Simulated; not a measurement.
# Bi2Pd (I4/mmm): electron–phonon coupling and resistivity

Aim: how strongly do electrons couple to phonons in Bi2Pd (I4/mmm), and what resistivity does that give? The first relaxation steps of the session are not shown, so no cell shown is the starting entry, unless a step says so.

Main program and level: unnamed code; DFT PBEsol, scalar-relativistic, plane waves, PAW; PAW set soft_1.

Experimental background.

For Bi2Pd (quenched self-flux single crystal), “Low-temperature thermal expansion of the topological material candidates beta-PtBi2 and beta-Bi2Pd” (2022, arxiv:2204.02327) gives, by relaxation calorimetry, low-temperature polynomial fit: Sommerfeld coefficient γ (normal state in 6 kOe, per mole formula unit) 7.37 mJ/(mol K²).

### Step 1. The cell after earlier relaxation steps

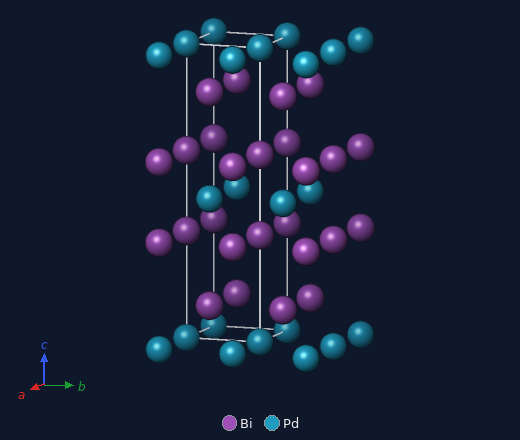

The cell as given, slightly off an axis (bismuth purple, palladium blue). 2×2×1 cells are drawn. This picture shows the conventional cell, with its axes. Some periodic images of atoms are drawn too.

### Step 2. Tight relaxation

Phonons are second derivatives about the minimum, so the remaining forces must be small: the thresholds are tightened. Earlier relaxation steps are not shown.

input.yaml reads:

```yaml
crystal:
  lattice:
    - [-1.6809867171, 1.6809867171, 6.3948854473]
    - [1.6809867171, -1.6809867171, 6.3948854473]
    - [1.6809867171, 1.6809867171, -6.3948854473]
  atoms:
    - { symbol: Bi, position: [0.3630623932, 0.3630623932, 0.0] }
    - { symbol: Bi, position: [0.6369376068, 0.6369376068, 0.0] }
    - { symbol: Pd, position: [0.0, 0.0, 0.0] }
kpoints:
  mp_grid: { grid: [12, 12, 12] }
hamiltonian:
  xc: pbesol
  pseudopotentials: { kind: paw, paw: { folder: soft_1 }, xc_functional: pbe }
scf:
  occupations: { method: methfessel_paxton, width: 0.2 }
output:
  forces: true
  stress: true
  eigenvalues: true
  write_density: true
  write_potential: true
  elf: true
  volumetric_format: npy
relax:
  adjacent_minimum: "off"
  f_tol: 0.001
  max_steps: 60
  cell: { stress_tol: 0.01 }
```

Run with:

```bash
$ dft run input.yaml --threads 4 --pin off --max-ram 12288MiB --backend cpu --events-out ev --progress --plain --runs-dir out
```

Numbers of over 12 decimals in the logs are rounded to 6 here.

The program printed:

```text
[the first part of the log is left out]
  E_paw        = -24764.582695  (= ΣΔE_a)
  E_vpaw       = -1018.596517  (= ΣTr[D̂ρ^β])
  E_aug_tail   = 0.000648  (compensation charges beyond the density's cutoff)
  E_ewald      = -5280.700831
  E_core_change = 0.482114  (= ΣΔE_core)
  E_smearing   = 0.000048  (= −TS)
  E_closure    = 0.000000  (closes the sum)
  Σ components = -31396.343989   (vs F -31396.343989, Δ=0.00e0)
--- Forces (eV/Å), atoms counted from 1 ---
  atom   1  Bi     0.00000000     0.00000000     0.00088528
  atom   2  Bi     0.00000000     0.00000000    -0.00088528
  atom   3  Pd     0.00000000    -0.00000000     0.00000000
  max |Σ_I F_I| component: 1.08e-19 eV/Å
--- Stress (GPa, compression-positive) ---
        0.004829       0.000000       0.000000
        0.000000       0.004829      -0.000000
       -0.000000       0.000000      -0.006190
  P = ⅓ Tr σ = 0.0012 GPa (0.012 kbar)
--- Band table (eV; the first three rows and the last of 163) ---
  k-point 0: bands = ["-70.1286", "-35.9038", "-35.8905", "-35.8905", "-8.6887", "-8.6785", "-8.6107", "-8.5475", "-8.4937", "-8.4937", "-8.4724", "-8.4724", "-8.4506", "-8.4373", "0.8167", "2.8502", "8.1318", "10.5552", "11.2865", "11.2865", "11.7186", "11.8942", "16.4041", "16.9484", "16.9484", "17.6514", "17.6514", "19.2236", "20.5023"]
  k-point 1: bands = ["-70.1285", "-35.9036", "-35.8919", "-35.8919", "-8.6675", "-8.6579", "-8.6028", "-8.5389", "-8.4988", "-8.4933", "-8.4828", "-8.4760", "-8.4579", "-8.4464", "0.9914", "2.9657", "8.3424", "10.5990", "11.1844", "11.3497", "11.7223", "11.7646", "15.5048", "15.8211", "16.4225", "16.8214", "17.7316", "20.5965", "21.7582"]
  k-point 2: bands = ["-70.1281", "-35.9028", "-35.8958", "-35.8956", "-8.6086", "-8.6011", "-8.5825", "-8.5190", "-8.5127", "-8.5089", "-8.4909", "-8.4857", "-8.4789", "-8.4701", "1.5014", "3.3063", "8.9190", "10.7245", "10.8780", "11.3849", "11.5347", "11.7205", "14.0017", "14.5850", "15.3065", "15.5485", "17.9871", "22.0022", "22.7601"]
  k-point 162: bands = ["-70.1286", "-35.9038", "-35.8905", "-35.8905", "-8.6940", "-8.6732", "-8.6216", "-8.5354", "-8.5126", "-8.5126", "-8.4533", "-8.4533", "-8.4472", "-8.4407", "1.5720", "1.6450", "10.0431", "10.5551", "11.3289", "11.3289", "11.7859", "11.8943", "12.9143", "15.9607", "15.9607", "19.2942", "19.2942", "20.4679", "21.5248"]
--- Relaxed structure (1 steps of the walk, 1 accepted, 1 SCFs on fresh bases) ---
  F+E_penalty+E_count = -31396.34398866 eV   max|allowed force component| = 8.853e-4 eV/Å   (the final SCF, on the basis selected at the relaxed cell)
  cell:  # Å, volume = 72.2805 Å³
    - [-1.6809867171, 1.6809867171, 6.3948854473]
    - [1.6809867171, -1.6809867171, 6.3948854473]
    - [1.6809867171, 1.6809867171, -6.3948854473]
  atoms:
    - { symbol: Bi, position: [0.363062, 0.363062, 0.0] }
    - { symbol: Bi, position: [0.6369376068, 0.6369376068, 0.0] }
    - { symbol: Pd, position: [0.0, 0.0, 0.0] }
```

Elapsed: 13 s, on 4 threads of Arm Neoverse V1, shared host; peak memory 0.57 GiB; 49 s of CPU time.

Little changed from the start: no atom moved by 0.005 Å and no cell edge by 0.1 %.

Numbers from this step:

```yaml
pressure: 0.001156 GPa
volume_per_atom: 24.09 Å³/atom
metallic_on_mesh: yes
gap_on_the_k_mesh: 0 eV
```

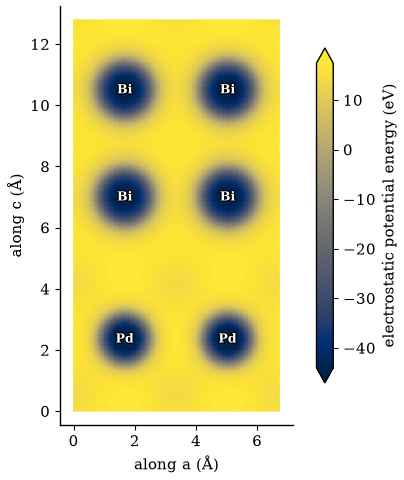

Electrostatic potential energy in the ac plane of the conventional cell at fractional y = 0.000, with atoms of Bi and Pd within 0.2 Å of it. With pseudopotentials it is smooth inside the atoms' cores, unlike the true potential. The map starts off the cell's origin, so that atoms lie inside it.

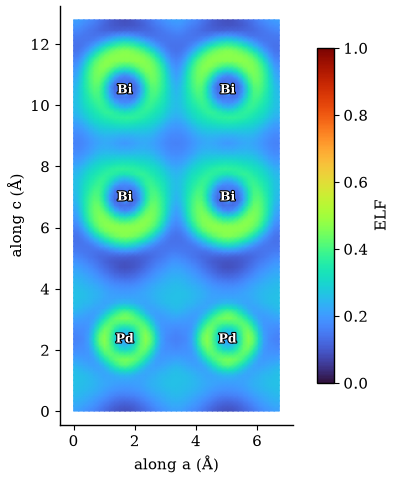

ELF in the ac plane of the conventional cell at fractional y = 0.000, with atoms of Bi and Pd within 0.2 Å of it. It is the smooth field of the valence electrons, not physical close to the nuclei. The map starts off the cell's origin, so that atoms lie inside it.

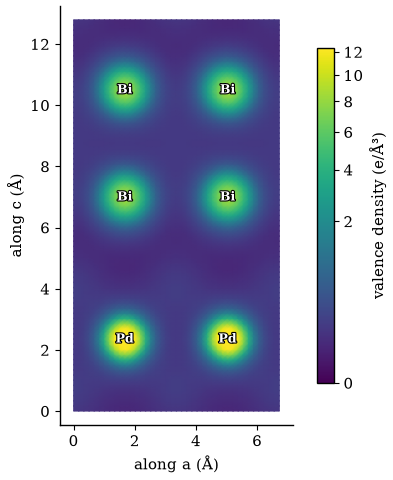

Valence density in the ac plane of the conventional cell at fractional y = 0.000, with atoms of Bi and Pd within 0.2 Å of it. It is the smooth field of the valence electrons, not physical close to the nuclei. The map starts off the cell's origin, so that atoms lie inside it. The colour scale is stretched toward low values.

The largest force is now 8.9e-4 eV/Å and the largest stress component 0.0062 GPa, small enough for phonons.

### Step 3. Electron–phonon run: q 3×3×3, k 9×9×9, scattering 16×16×16

Phonons, couplings and the Boltzmann equation in one run.

input.yaml, the sections that differ from step 2:

```yaml
kpoints:
  mp_grid: { grid: [9, 9, 9] }
output:
  eigenvalues: true
phonons:
  method: dfpt
  qmesh: [3, 3, 3]
  temperatures: { t_max: 1000, t_step: 50 }
  qpath:
    path:
      - [[0.0, 0.0, 0.0], [0.0, 0.0, 0.5], [0.25, 0.25, 0.25], [0.0, 0.5, 0.0], [0.0, 0.0, 0.0], [0.5, 0.5, -0.5], [0.2672744, 0.7327256, -0.2672744]]
      - [[-0.2672744, 0.2672744, 0.2672744], [0.0, 0.0, 0.0]]
      - [[0.0, 0.0, 0.5], [-0.0345488, 0.0345488, 0.5]]
      - [[0.5, 0.5, -0.0345488], [0.5, 0.5, -0.5]]
    npoints: 10
  electrical_resistivity:
    mesh: [16, 16, 16]
    temperatures: [20.0, 50.0, 77.0, 100.0, 150.0, 200.0, 300.0, 400.0, 600.0, 800.0]
# crystal, hamiltonian, scf: as in step 2
# relax: removed
```

The program printed:

```text
Warning: phonons: the dynamical matrix that this run interpolates holds no multipole term above the dipole-dipole one, and a site of this crystal is no centre of inversion, so its interpolated transverse optical and acoustic branches and sound speeds can stay off near Gamma, and the density of states and the thermodynamics with them. What a run solves at a wave vector of phonons.qpoints, Gamma apart, where the deck admits one, is free of this, and under fd what a larger phonons.supercell samples
[...]
Crystal: 3 atoms, lattice volume = 72.281 Å³
Basis set: ecut = 420 eV, 1417 PW (Γ), exchange–correlation on 96×96×96 points (8 copies of the dense FFT grid, shifted against one another)
Bands: 29, of which v1, the nominal top of the filled ones, is band 24 counted from 1 (23 counted from 0)
Symmetry: 16 space group operations
k-points: 75 of 729
[...]
SCF iter   1: F=—  HF=-31400.698295 eV  |F-HF|=—  |Δ(HF+E_count)|=         —  Δρ=1.79e-1  dr2=4.43e1  ethr=3.10e-3  ⟨swp⟩=5.9  Hψ=8695  notcnv=0
[...]
SCF iter  13: F=-31396.334479 eV  HF=-31396.334479 eV  |F-HF|=3.64e-12  |Δ(HF+E_count)|=  3.64e-12  S|Δr|=    0.00e0  Δρ=5.84e-8  dr2=2.51e-12  ethr=1.00e-12  ⟨swp⟩=7.6  Hψ=10158  notcnv=0
SCF 1 converged in 13 iterations: F = -31396.334479 eV  dr2 = 2.51e-12
[...]
iter 1 solved again at ethr=4.21e-8 eV; its pass at ethr=3.10e-3 eV (dr2=2.02e-5 eV) is discarded
SCF iter   1: F=—  HF=-31396.334453 eV  |F-HF|=—  |Δ(HF+E_count)|=         —  Δρ=4.17e-7  dr2=1.13e-10  ethr=4.21e-8  ⟨swp⟩=4.0  Hψ=15035  notcnv=0
eigensolver tolerance schedule: the retry pair's looser diagonalisation over-reported the residual by 179108.23 of it (diagonalisation noise at an unbounded share of the residual, at the tolerance the schedule requests for it); recorded, not acted on — ethr = c·dr2/N_el stays at c = 1.0e-1
[...]
SCF iter   2: F=—  HF=-31396.334479 eV  |F-HF|=—  |Δ(HF+E_count)|=   2.60e-5  S|Δr|=    0.00e0  Δρ=2.93e-7  dr2=6.00e-11  ethr=1.00e-12  ⟨swp⟩=3.2  Hψ=5644  notcnv=0
[...]
SCF iter   4: F=-31396.334479 eV  HF=-31396.334479 eV  |F-HF|=1.46e-11  |Δ(HF+E_count)|=  1.09e-11  S|Δr|=    0.00e0  Δρ=8.04e-8  dr2=3.34e-12  ethr=1.00e-12  ⟨swp⟩=2.0  Hψ=3988  notcnv=0
SCF 2 converged in 4 iterations: F = -31396.334479 eV  dr2 = 3.34e-12
phonons: the bands overlap, so this run is a metal and interpolates without the dipole-dipole term. If the crystal is really an insulator or semiconductor, its LO-TO splitting is missing
NSCF: frozen V_eff on 75 k-points
WARN: eigensolver did not converge (k=2): 1 band(s) unlocked after 20 sweeps at ethr=1.31e-12 eV (storage-precision floor; scheduled 1.00e-12 eV) (lowest unlocked band 28, counted from 0; max residual 3.74e-5 eV among the unlocked bands, 3.74e-5 eV over every band; other slots of this pass that fall short are told together in one closing line; warning suppressed until the next SCF loop or pass starts)
WARN: eigensolver did not converge in 5 slots of this pass, the one above among them; of largest residual over every band (k=2): 1 band(s) unlocked (lowest unlocked band 28, counted from 0; max residual 3.74e-5 eV among the unlocked bands, 3.74e-5 eV over every band); of lowest unlocked band (k=2): band 28
[...]
DFPT response loops at q = (0, 0, 0) (fractional): preconditioner auto → Kerker (q_TF=auto, 2.548 Å⁻¹) (partly filled bands, converged f_vac=0.000); β = 1.00, the filter's whole step (`scf.mixing.beta` (0.50) is not read by the response loops under this deck's `scf.mixing.preconditioner`; to damp them name `kerker` or `kerker_dos`, under which they read `scf.mixing.beta`, and type it under 1.00, their step now; both keys bind the ground state too); Broyden in place of MSR1
[...]
SCF iter   1: F=—  HF=-31400.698295 eV  |F-HF|=—  |Δ(HF+E_count)|=         —  Δρ=1.79e-1  dr2=4.43e1  ethr=3.10e-3  ⟨swp⟩=5.9  Hψ=8695  notcnv=0
[...]
SCF iter  13: F=-31396.334479 eV  HF=-31396.334479 eV  |F-HF|=3.64e-12  |Δ(HF+E_count)|=  3.64e-12  S|Δr|=    0.00e0  Δρ=5.83e-8  dr2=2.49e-12  ethr=1.00e-12  ⟨swp⟩=2.5  Hψ=4372  notcnv=0
SCF 3 converged in 13 iterations: F = -31396.334479 eV  dr2 = 2.49e-12
[...]
SCF converged after 13 iterations
Stability not checked: this state was not tested for a lower state beside it, because cold or Methfessel-Paxton smearing, or corrected tetrahedra, fill the levels in a way that the test cannot read (fill_not_monotonic; see scf.lower_state_search)
Free energy (F): -31396.334479 eV
[...]
Internal energy: -31396.330293 eV  (E = F + TS)
E sigma→0 (E₀):  -31396.333432 eV
Entropy (-TS):   -0.004186 eV (-1.395 meV/atom)
Fermi energy:    14.550975 eV
[...]
--- Band table (eV; the first three rows and the last of 75) ---
  k-point 0: bands = [... 20 lower, 11.7224, 11.9040, 16.4039, 16.9483, 16.9483, 17.6484, 17.6484, 19.2256, ... 1 higher]
  k-point 1: bands = [... 20 lower, 11.6716, 11.7272, 14.9989, 15.3508, 16.0810, 16.3823, 17.8174, 21.1899, ... 1 higher]
  k-point 2: bands = [... 20 lower, 11.6446, 11.7069, 13.1996, 14.0985, 14.5252, 14.8489, 17.9879, 21.1199, ... 1 higher]
  k-point 74: bands = [... 20 lower, 11.7928, 12.3236, 12.6183, 15.0869, 16.2374, 17.4695, 19.3260, 20.6526, ... 1 higher]
--- Phonons (Γ-DFPT): 4 representative perturbations + reference (Σ response iterations 16) ---
  ASR residual: 7.675e-5 → 0.000e0 eV/Å²; symmetrization residual: 1.638e-6 eV/Å²
  ASR residual per site (eV/Å²): 3.20e-6 3.20e-6 7.68e-5
  Γ frequencies (cm⁻¹): 0.00 0.00 0.00 39.91 39.91 84.45 84.45 97.15 98.80
--- Phonons (arbitrary-q DFPT): 6 irreducible q on the 3×3×3 mesh ---
  q = [0.0000, 0.0000, 0.0000] (star 1, of the zone-centre solve; hermiticity 7.47e-7, symmetrization 3.72e-13): -0.00 -0.00 0.00 39.91 39.91 84.45 84.45 97.15 98.80
  q = [0.0000, 0.0000, 0.3333] (star 4, 4 solved perturbations in 1260 linear systems a pass and spin channel, the states on 405 of 729 k-point pairs; hermiticity 2.74e-7, symmetrization 1.05e-12): 28.27 45.90 55.41 70.88 77.90 79.17 102.94 111.29 112.29
  q = [0.0000, 0.3333, 0.0000] (star 8, 6 solved perturbations on 405 of 729 k-point pairs; hermiticity 3.02e-7, symmetrization 9.91e-13): 35.49 35.63 47.32 48.37 71.62 83.16 93.03 100.87 109.52
[...]
sum rule: each row above includes the acoustic sum rule's correction from the zone centre's row sums; it moved no ω² by more than (0.44 cm⁻¹)²
  mesh force constants: q→R imaginary residual 0.00e0; ASR residual 7.675e-5 → 0.000e0 eV/Å²; symmetrization residual 1.776e-15 eV/Å²
  interpolated dispersion: 94 rows × 9 modes
  density of states and harmonic sums: on the 21×21×27 q-mesh, interpolated from the force constants of a 3×3×3 supercell (no non-analytic term)
  largest difference from the sums on the solved wave vectors: F 3.63e-2 eV, S 4.59e-5 and C_V 9.55e-6 eV/K
  zero-point energy: 0.039972 eV/cell   skipped modes (ω ≤ 0): 3   left out of the sums: 2.80e-5 of the cell's modes: C_V's classical limit lies that fraction below 3 k_B per atom; for a crystal, a wire or a layer, F and S can be off by more, and a phonons.interpolated_qmesh denser along its periods is the remedy for the sampling
--- Electrical resistivity: potentials and phonons of a 3×3×3 supercell ---
  scattering by harmonic phonons alone, with no dipole-dipole term; scattering by other electrons, impurities, surfaces and spin disorder is left out, and so is spin–orbit coupling
  the resistivity is that of a variational response, whose dependence on the energy is improved iteratively
  at the Fermi level of each mesh (of a tensor a third of its trace):
           mesh   spin    states/(eV spin)  plasma energy (eV)         λ      λ_tr    ħω_log (meV)
       16×16×16                     0.6366              6.5754    0.8396    0.8841           6.072
          8×8×8                     0.6254              6.3571    0.8324    0.8705           6.118
          4×4×4                     0.5165              5.1018    0.6987    0.7926           6.165
  resistivity on the deck's mesh, µΩ·cm:
     T (K)       trace/3  mesh converged            xx            yy            zz    lowest order   relaxation time
     20.00     5.6038e-1              no     5.1426e-1     5.1426e-1     6.5263e-1       7.0906e-1         5.4755e-1
     50.00      3.1642e0              no      2.8838e0      2.8838e0      3.7250e0        3.4036e0          3.0457e0
     77.00      5.5756e0              no      5.0806e0      5.0806e0      6.5657e0        5.8699e0          5.3597e0
    100.00      7.5521e0              no      6.8818e0      6.8818e0      8.8927e0        7.9107e0          7.2570e0
    150.00      1.1723e1              no      1.0686e1      1.0686e1      1.3799e1        1.2244e1          1.1263e1
    200.00      1.5820e1              no      1.4426e1      1.4426e1      1.8608e1        1.6513e1          1.5198e1
    300.00      2.3938e1              no      2.1856e1      2.1856e1      2.8104e1        2.4987e1          2.2996e1
    400.00      3.2024e1              no      2.9275e1      2.9275e1      3.7522e1        3.3441e1          3.0762e1
    600.00      4.8169e1              no      4.4113e1      4.4113e1      5.6282e1        5.0380e1          4.6260e1
    800.00      6.4285e1              no      5.8905e1      5.8905e1      7.5045e1        6.7415e1          6.1710e1
  mean free path at 20 K (of a tensor a third of its trace): 259 nm by what each carries, 210 by the Fermi surface alone
  Hall coefficient in a weak field at 20 K (a third of the trace): -1.844e-10 m³/C (as a tensor it moves by 14.9 % between the two finest meshes); by each state's relaxation time: -1.839e-10 m³/C; by a constant relaxation time: -1.340e-10 m³/C
[...]
the resistivity times a path that all electrons share, by the Fermi surface of the deck's mesh alone (a third of the trace): 1.176e-15 Ω·m²
  not converged in the mesh (λ_tr; the resistivity at 20 K by 11.15 %; the resistivity at 50 K by 10.99 %; the resistivity at 77 K by 10.95 %; the resistivity at 100 K by 10.91 %; the resistivity at 150 K by 10.75 %; the resistivity at 200 K by 10.58 %; the resistivity at 300 K by 10.30 %; the resistivity at 400 K by 10.08 %; the resistivity at 600 K by 9.65 %; the resistivity at 800 K by 9.14 %): between neighbourin [...]
  vibrations of 27 cells: unjudged by the run; compare a larger repeat
  the changes of the potential over all sites missed a rigid shift's by 0.00 % (the site terms' by 0.15 %)
  at the force constants' own smearing the fine mesh and the k-points of their solves give squared frequencies that differ by 37.5 % of the larger at the most, at (0.3333, -0.3333, 0.3333)
```

Wall time 41 min (4 threads); peak memory 8.2 GiB; 2.7 h of CPU time.

This step gave:

```yaml
zero_point_energy: 0.03997 eV/cell
share_of_imaginary_modes: 0
highest_frequency_on_the_path_or_at_a_solved_wavevector: 113.4 cm⁻¹
debye_temperature_second_moment: 143 K
resistivity_at_300_k: 23.94 μΩ cm, mean of the axes
coupling_constant_lambda: 0.8396
density_of_states_at_the_fermi_level: 0.6366 states/eV a spin and cell
log_mean_phonon_energy_omega_log: 6.072 meV
transport_coupling_constant_lambda_tr: 0.9122, 0.9122, 0.8278 (xx, yy, zz)
drude_plasma_energy: 6.913, 6.913, 5.843 eV (xx, yy, zz)
resistivity_times_mean_free_path: 10.93, 10.93, 13.43 × 10⁻¹⁶ Ω m² (xx, yy, zz)
second_moment_phonon_energy_omega: 7.548 meV, from the broadened α²F curve
```

Solved on the 3×3×3 mesh alone; all other wavevectors are interpolated. The phonon branches at the labelled points (cm⁻¹):

| point | branch 1 | branch 2 | branch 3 | branch 4 | branch 5 | branch 6 | branch 7 | branch 8 | branch 9 |
| --- | --- | --- | --- | --- | --- | --- | --- | --- | --- |
| Γ | 0 | 0 | 0 | 40 | 40 | 84 | 84 | 97 | 99 |
| X | 45 | 59 | 64 | 67 | 89 | 93 | 104 | 112 | 113 |
| P | 52 | 52 | 65 | 67 | 92 | 92 | 104 | 113 | 113 |
| N | 26 | 42 | 48 | 56 | 74 | 85 | 100 | 102 | 113 |
| Γ | 0 | 0 | 0 | 40 | 40 | 84 | 84 | 97 | 99 |
| M | 20 | 20 | 42 | 43 | 43 | 81 | 81 | 90 | 111 |
| S | 23 | 43 | 45 | 55 | 76 | 86 | 99 | 102 | 113 |
| jump to S0 | 23 | 43 | 45 | 55 | 76 | 86 | 99 | 102 | 113 |
| Γ | 0 | 0 | 0 | 40 | 40 | 84 | 84 | 97 | 99 |
| jump to X | 45 | 59 | 64 | 67 | 89 | 93 | 104 | 112 | 113 |
| R | 46 | 58 | 65 | 68 | 89 | 93 | 104 | 112 | 113 |
| jump to G | 46 | 58 | 65 | 68 | 89 | 93 | 104 | 112 | 113 |
| M | 20 | 20 | 42 | 43 | 43 | 81 | 81 | 90 | 111 |

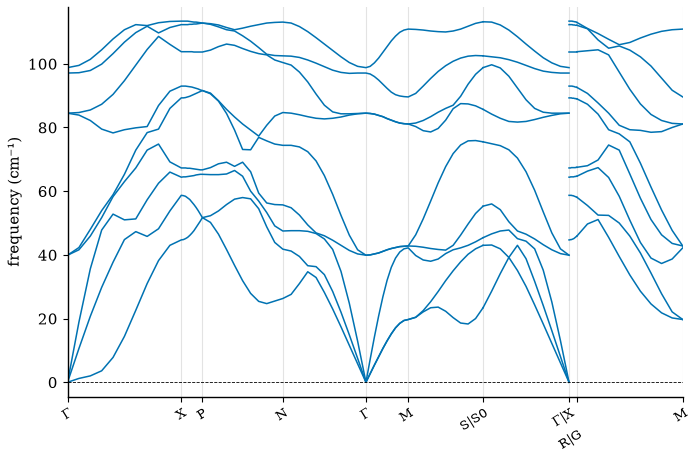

Phonon branches along the path.

The Eliashberg function α²F has structure finer than the step of the table below, so its rows give means over 1 meV, whole bins alone (the curve runs from 0.055 to 14.1 meV). Peaks (meV: height): α²F 3.7: 0.570, 6.9: 0.289, 9.5: 0.366, 10.1: 0.662, 12.5: 0.439, 13.4: 0.427; α²F tr 3.7: 0.716, 9.5: 0.366, 10.0: 0.581, 12.5: 0.464, 13.4: 0.427.

Table of Eliashberg function α²F by phonon energy; means over each step:

```
phonon energy (meV)      α²F   α²F tr
                  1  0.00148   5.8e-4
                  2   0.0111  0.00735
                  3    0.106    0.124
                  4    0.422    0.524
                  5    0.222    0.252
                  6    0.233    0.229
                  7    0.272    0.259
                  8    0.140    0.127
                  9    0.247    0.239
                 10    0.426    0.386
                 11    0.112   0.0845
                 12    0.235    0.198
                 13    0.326    0.333
```

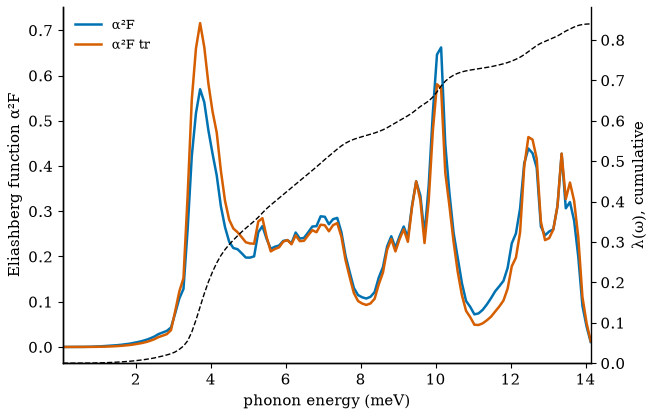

Eliashberg function α²F, plotted against phonon energy. The dashed line is the running λ.

Phonon-limited, linearised Boltzmann equation on a 16x16x16 mesh. Resistivity against temperature; values in μΩ cm:

```csv
temperature (K),along x,along z
20,0.514,0.653
50,2.88,3.73
77,5.08,6.57
100,6.88,8.89
150,10.7,13.8
200,14.4,18.6
300,21.9,28.1
400,29.3,37.5
600,44.1,56.3
800,58.9,75.0
```

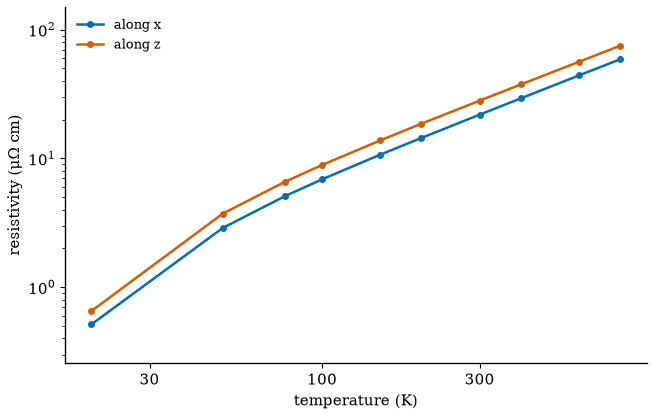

Resistivity, plotted against temperature.

(Part 1 of 2 ends here.)

[Logs are printed without paths, hosts, clocks, repeated set-up lines and the standing remarks that a program may print on its own settings, such as how far it seeks lower states.]

[Hosts, paths, dates, database ids (printed as entryN), source tags and the programs' standing remarks are cut or masked in the printed files.]
